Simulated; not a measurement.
**LuAlCo: geometry relaxation (part 1 of 5)**

The run: geometry relaxation of LuAlCo (Amm2, 12 atoms in the cell). Method and program: DFT r2SCAN, scalar-relativistic, plane waves, PAW, spin-polarised.

The structure derives from a Materials Project entry. Figures and captions count atoms from 1; the log counts them from 0 in places.

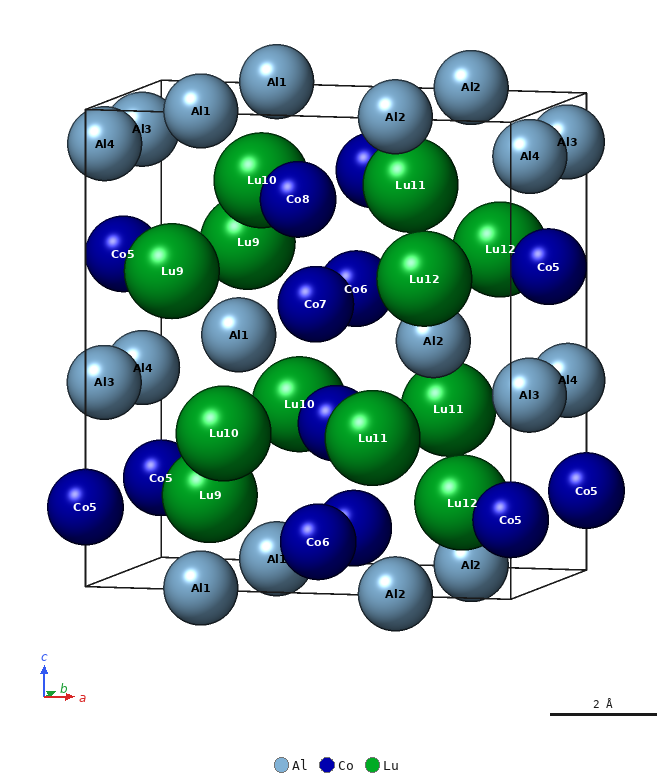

Fig. 1: The starting structure (spheres-only view of the cell 2 times as large as that of the calculation, set on its symmetry axes, seen slightly off an axis; atoms are numbered from 1 in the order of the input). An atom can appear more than once, as a periodic image.

The input
```yaml
crystal:
  lattice:
    - [8.35842963, 0.0, 0.0]
    - [0.0, 2.67317657, 4.54345125]
    - [0.0, -2.67317657, 4.54345125]
  atoms:
    - { symbol: Al, position: [0.271222, 0.004268, 0.004268] }
    - { symbol: Al, position: [0.728778, 0.004268, 0.004268] }
    - { symbol: Al, position: [0.0, 0.659794, 0.165894] }
    - { symbol: Al, position: [0.0, 0.165894, 0.659794] }
    - { symbol: Co, position: [0.0, 0.166686, 0.166686], spin: 1.42 }
    - { symbol: Co, position: [0.5, 0.356978, 0.824771], spin: 1.51 }
    - { symbol: Co, position: [0.5, 0.824771, 0.356978], spin: 1.51 }
    - { symbol: Co, position: [0.5, 0.825058, 0.825058], spin: 1.74 }
    - { symbol: Lu, position: [0.203039, 0.6666335, 0.6666335] }
    - { symbol: Lu, position: [0.324828, 0.329597, 0.329597], spin: -0.16 }
    - { symbol: Lu, position: [0.675172, 0.329597, 0.329597], spin: -0.16 }
    - { symbol: Lu, position: [0.796961, 0.6666335, 0.6666335] }
basis:
  ecutwfc: 500
kpoints:
  mp_grid: { grid: [4, 8, 8] }
hamiltonian:
  xc: r2scan
scf:
  occupations: { method: gaussian, width: 0.05 }
  lower_state_search: "off"
output:
  forces: true
  stress: true
  eigenvalues: true
  populations: true
  write_density: true
  write_potential: true
  elf: true
  volumetric_format: npy
magnetization:
  spin_polarized: true
relax:
  adjacent_minimum: "off"
  f_tol: 0.005
  max_steps: 80
  cell: { stress_tol: 0.05 }
```

Hardware: 8 threads of Arm Neoverse V2, 24 GiB of memory available, shared host.

Command:
```bash
dft run input.yaml --threads 8 --pin off --max-ram 14336MiB --backend cpu --events-out ev --progress --plain --runs-dir out
```

Log
```
Lu: projections on atomic orbitals take those of the free atom [Kr 4d10] 4f14 5s2 5p6 5d1 6s2, of charge +0.00 (hamiltonian.pseudopotentials.projection_atoms); the dataset's partial waves leave at most 5.1e-5 of an orbital's norm unspanned inside its sphere
Engine: dft, aarch64-unknown-linux-gnu
Pseudopotentials: kind: paw
Pseudopotential: Al, paw, valence charge 3, recommended cutoff 500 eV (meta_gga), Al.paw
Pseudopotential: Co, paw, valence charge 17, recommended cutoff 500 eV (meta_gga), Co.paw
Pseudopotential: Lu, paw, valence charge 25, recommended cutoff 500 eV (meta_gga), Lu.paw
Functional definition: r2SCAN
  parameter k0 = 0.174
  parameter k1 = 0.065
  parameter a1 = 4.9479
  exchange = r2scan_x(k0 = k0, k1 = k1, a1 = a1)
  correlation = r2scan_c
Crystal: 12 atoms, lattice volume = 203.034 Å³
Basis set: ecut = 500 eV, 5163 PW (Γ), exchange–correlation on 256×160×160 points (64 copies of the dense FFT grid, shifted against one another)
Bands: 112, of which v1, the nominal top of the filled ones, is band 90 counted from 1 (89 counted from 0)
Symmetry: 4 space group operations
Space group: Amm2 (ITA 38), of the structure as read, at distance tolerance 5.9e-5 Å
Magnetic group: BNS 38.187 (UNI 285), of the structure as read, at distance tolerance 5.9e-5 Å
k-points: 63 of 256 (time reversal used)
Non-local potential: Al, projectors of the file, l = 0: 2, l = 1: 2, l = 2: 1
Non-local potential: Co, projectors of the file, l = 0: 3, l = 1: 2, l = 2: 3, l = 3: 1
Non-local potential: Lu, projectors of the file, l = 0: 3, l = 1: 2, l = 2: 2, l = 3: 3
PAW form: soft (Blöchl's): semilocal exchange-correlation on the pseudo side does not see the compensation charge
PAW frozen core: Al, regenerated for the run's functional (the file was generated under x = pbe(κ = 0.804, μ = 0.2195149727645171), c = pbe(β = 0.06672455060314922))
PAW frozen core: Co, regenerated for the run's functional (the file was generated under x = pbe(κ = 0.804, μ = 0.2195149727645171), c = pbe(β = 0.06672455060314922))
PAW frozen core: Lu, regenerated for the run's functional (the file was generated under x = pbe(κ = 0.804, μ = 0.2195149727645171), c = pbe(β = 0.06672455060314922))
PAW one-centre angular grid: Al, 302 points (default); XC on 160 Gauss nodes
PAW one-centre angular grid: Co, 590 points (default); XC on 160 Gauss nodes
PAW one-centre angular grid: Lu, 974 points (default); XC on 160 Gauss nodes
Initial density: superposition of atomic densities (chi_scale 0.1, normalization cell)
Starting moments: Σ|m| = 6.5 μB on 6 of 12 sites
Initial wavefunctions: pseudopotential atomic-orbital guess
Functional: x = r2scan, c = r2scan; τ floored in thin density (d = 2e-4 eV/Å³)
```

The r2SCAN cell relaxation behind this (12 atoms in its input) took 18 min on 8 threads of Arm Neoverse V2. The machine was shared, and the program was a development build.
